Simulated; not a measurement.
Single-point calculation of Si₂H₆ (charge −1)

System: Si₂H₆ (Si(SiH3)H3), charge −1, multiplicity 2.
Method: UKS HSE06/def2-mTZVP.

The geometry was changed on purpose from one at this level: PBE-D4/def2-TZVP. Figures and captions count atoms from 1; the log counts them from 0 in places.

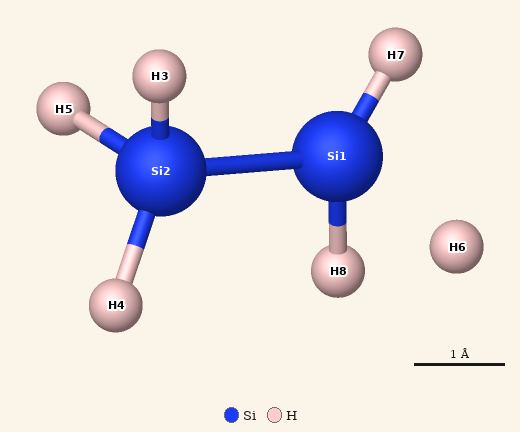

Figure 1. The structure (ball-and-stick view, seen at a tilt; atoms are numbered from 1 in the order of the input). Bond lengths as drawn: H–Si 1.31 to 1.69 Å and Si–Si 2.28 Å.

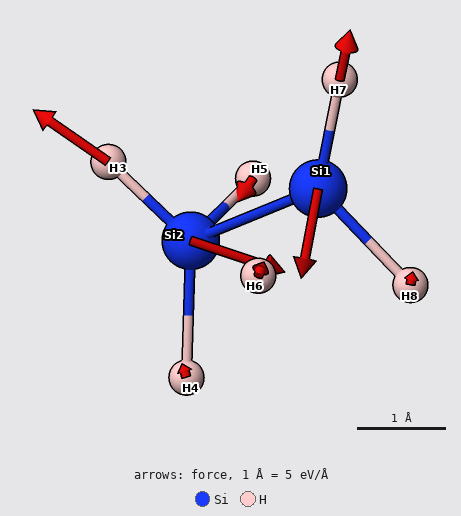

Figure 2. Forces on the atoms as red arrows (ball-and-stick view, seen at a tilt; atoms are numbered from 1 in the order of the input). The largest act on Si2 (5.93 eV/Å); Si1 (5.32 eV/Å); H3 (5.32 eV/Å); H7 (3.29 eV/Å), among others. The geometry is not a stationary point of this energy.

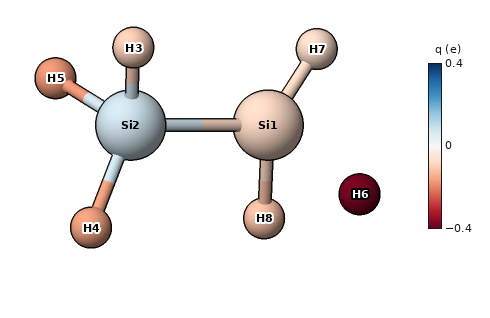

Figure 3. Mulliken charges, as the colour of each atom (ball-and-stick view, seen at a tilt; atoms are numbered from 1 in the order of the input). By element: Si −0.08 to +0.08 and H −0.38 to −0.07 e.

These pictures come from the run below.

**The input**
```yaml
crystal:
  periodic: [false, false, false]
  atoms:
    - {symbol: Si, position_ang: [-0.246708, 0.211564, -1.045376]}
    - {symbol: Si, position_ang: [0.012772, -0.156418, 1.191423]}
    - {symbol: H, position_ang: [0.470646, 0.974404, 1.662914]}
    - {symbol: H, position_ang: [0.336802, -1.674765, 1.575216]}
    - {symbol: H, position_ang: [-1.548642, 0.148374, 1.764721]}
    - {symbol: H, position_ang: [1.550418, -0.338941, -1.835007]}
    - {symbol: H, position_ang: [-0.531101, 1.389087, -1.645518]}
    - {symbol: H, position_ang: [-0.732145, -1.145451, -1.566867]}
basis:
  gaussian: {orbitals: def2-mTZVP}
total_charge: -1
magnetization: {spin_polarized: true, initial_magnetization: 1}
hamiltonian: {xc: {name: HSE06}}
output: {forces: true}
```

Command:
```bash
dft run in.yaml --threads 2 --pin off --events-out ev --progress --plain --max-ram 4352MiB
```

**The program's output**
```
Functional definition: HSE06
  name "HSE06"
  cite "Heyd, Scuseria & Ernzerhof, J. Chem. Phys. 118, 8207 (2003) doi:10.1063/1.1564060"
  cite "Krukau, Vydrov, Izmaylov & Scuseria, J. Chem. Phys. 125, 224106 (2006) doi:10.1063/1.2404663"
  cite "Heyd & Scuseria, J. Chem. Phys. 120, 7274 (2004) doi:10.1063/1.1668634"
  cite "Ernzerhof & Perdew, J. Chem. Phys. 109, 3313 (1998) doi:10.1063/1.476928"
  cite "Perdew, Burke & Ernzerhof, Phys. Rev. Lett. 77, 3865 (1996) doi:10.1103/PhysRevLett.77.3865"
  parent pbe
  parameter a = 0.25
  parameter omega = 0.11/bohr
  # The whole range is PBE's own exchange, as in plane waves. The composition of these papers is wPBEh.
  exchange = pbe_x - a*pbe_x_sr(omega) + a*exact_x_sr(omega)
  correlation = pbe_c
584 factors; integrals over basis functions are off by at most 8.1e-4 eV
107 factors; integrals over basis functions are off by at most 8.0e-7 eV
mean field evaluation 1: about -15841.1003 eV, gradient 8.6e0 eV
mean field evaluation 2: about -15840.8416 eV, gradient 8.6e0 eV
mean field evaluation 4: about -15841.7820 eV, gradient 1.1e0 eV
mean field evaluation 8: about -15841.7948 eV, gradient 6.0e-2 eV
mean field evaluation 16: about -15841.7949 eV, gradient 9.3e-5 eV
mean field evaluation 32: about -15841.1590 eV, gradient 1.2e0 eV
mean field -15841.79491091 eV, -582.1752250218 hartree, gradient 5.7e-5 eV, S^2 0.757599; 5 other end points of the search recorded, 0 dependent functions left out
the calculation of the forces begins
reference -15841.79495777 eV, -582.1752267436 hartree; 18, 17 occupied and 44, 45 virtual orbitals, 584 factors
Total energy: -15841.79495777 eV, -582.1752267436 hartree
Atom 0 at    -0.246708     0.211564    -1.045376 Å, force     2.082430    -4.729213     1.260327 eV/Å
Atom 1 at     0.012772    -0.156418     1.191423 Å, force    -4.340060    -3.446549    -2.102677 eV/Å
Atom 2 at     0.470646     0.974404     1.662914 Å, force     2.386999     4.119590     2.363117 eV/Å
Atom 3 at     0.336802    -1.674765     1.575216 Å, force    -0.093601     0.879241     0.146324 eV/Å
Atom 4 at    -1.548642     0.148374     1.764721 Å, force     1.571333    -0.969636     0.084018 eV/Å
Atom 5 at     1.550418    -0.338941    -1.835007 Å, force    -0.849566     0.629550     0.174183 eV/Å
Atom 6 at    -0.531101     1.389087    -1.645518 Å, force    -0.462524     2.776461    -1.710082 eV/Å
Atom 7 at    -0.732145    -1.145451    -1.566867 Å, force    -0.295011     0.740554    -0.215210 eV/Å
Dipole moment:    -0.200670     0.202566     0.510617 e Å
```

**Results in brief**

| quantity | value |
| --- | --- |
| outcome | converged |
| total energy | −15841.7950 eV |
| ⟨S²⟩ | 0.758 |
| SCF solution under orbital rotations | stable |
| largest force (length of the vector) | 5.928 eV/Å |
| hardware | 2 threads of Intel Xeon @ 2.90GHz, 163 GiB of memory available, shared host |
| wall time | 3.3 s (CPU time 6 s) |
| peak memory | 0.16 GiB |
